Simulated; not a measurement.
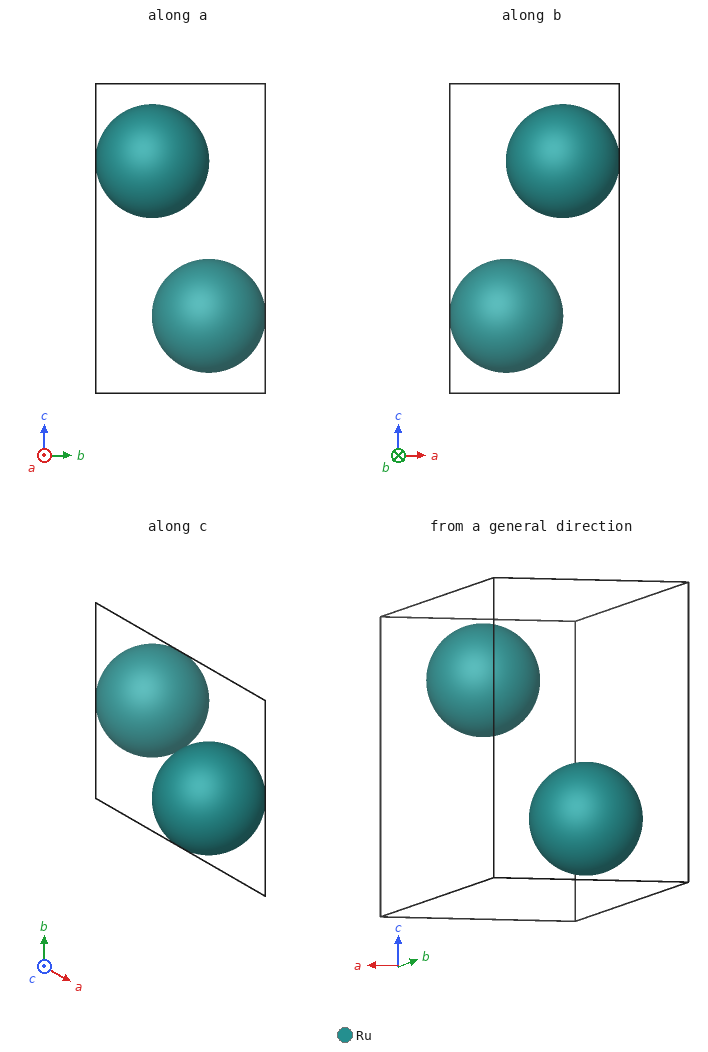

Spheres-only drawing of the structure, looking along the a axis, along the b axis, along the c axis and from a general direction. Atoms at the boundary of the conventional unit cell (the box) are drawn once for each face, edge or corner they touch.

**How many atoms does the box hold, once sharing is allowed for?**

2 (ruthenium), counting shared atoms by their share.

**Give the crystal system and centring.**

Primitive hexagonal.

**Which of the 230 space groups is it?**

P6_3/mmc (No. 194), with Ru on 2c.

**To which structure type does it belong?**

Hexagonal close-packed (Mg type).

Its origin is a structure as deposited in the Crystallography Open Database. Earlier steps of the study may have refined or changed the cell and positions. An electronic-structure calculation with the program was run on it.

At this level of theory the cell isn't at rest (compressed, at 5 GPa), so its distances can differ from those at equilibrium, the more so the softer the solid.

Timing: the run behind this (2 atoms in its input) took 1.9 min of wall time on one thread of Intel Xeon at 2.5 GHz (Skylake/Cascade Lake), with a peak memory of 0.69 GiB. The host was shared with other jobs. The program was a development build.
